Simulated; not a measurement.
# Spin-resolved density of states of VCl₂O monolayer

VCl₂O monolayer, with a = 3.608 Å and b = 3.358 Å in the plane. An LDA+U calculation by the program (a plane-wave cutoff of 420 eV and 8 × 8 × 1 k-points). An effective U acts on V d (3.25 eV). Moments: V 0.7 μB, on a single atom of the cell; whether another order lies lower isn't shown here. The curves are smoothed (Gaussian, σ = 0.19 eV).

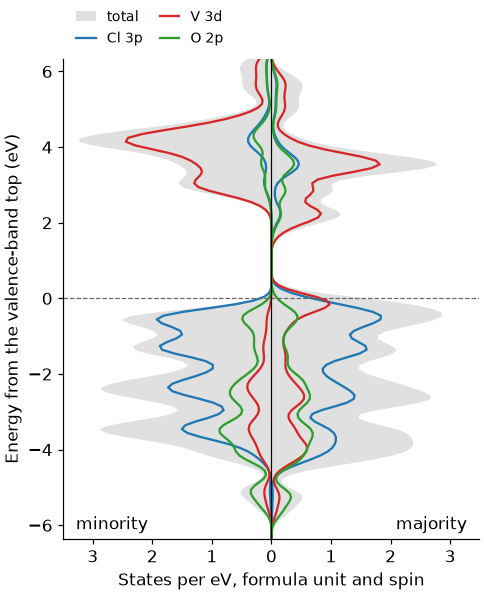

The net spin moment, the surplus of filled majority states, is 1.00 μB per formula unit. The gap is 1.7 eV wide, both spins counted. Averaged over filled and empty states, the V 3d states of the two spins are centred at 0.5 and 2.1 eV, an exchange splitting of 1.6 eV, to which U adds.

Run time: 18 s on 4 threads of AMD EPYC 9R14 (Zen 4), shared host (SCF, states at listed k-points, fields at the nuclei and DOS, LDA+U, spin-polarised, VCl2O, 4 atoms, k-mesh 8×8×1, cutoff 420 eV).
